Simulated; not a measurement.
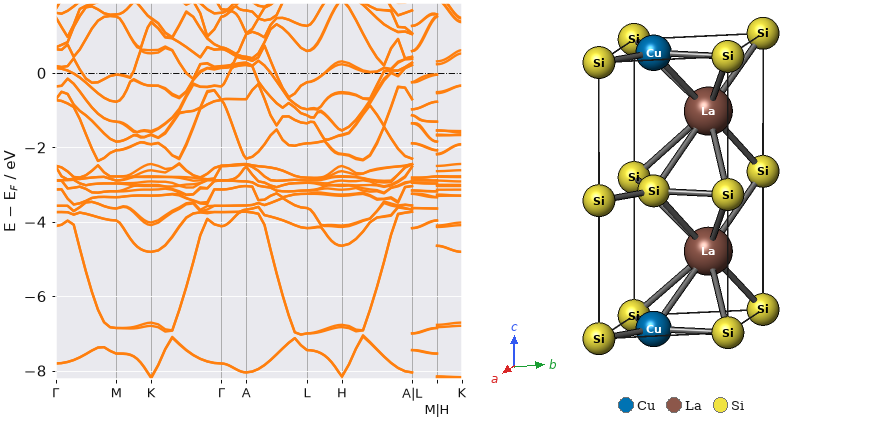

Write a caption that states what the plot shows.

Band structure of La₂CuSi₃, space group P-6m2 (No. 187), 6 atoms in the cell, La2CuSi3 type, beside the structure. Computed with an electronic-structure code: DFT PBEsol, spin-orbit coupling, plane waves, PAW, 8×8×4 k mesh, 420 eV cutoff, Gaussian smearing of 0.05 eV. Energies are counted from the Fermi level.

A metal: 6 spinor bands cross the Fermi level along this path (the two partners of a degenerate pair count as two). At Γ the nearest levels lie 0.36 eV below and 0.14 eV above the Fermi level.

Time and hardware: the PBEsol single point with spin-orbit coupling behind this took 43 s of wall time on 8 threads of Intel Xeon Platinum 8488C (Sapphire Rapids). Shared host; development build.
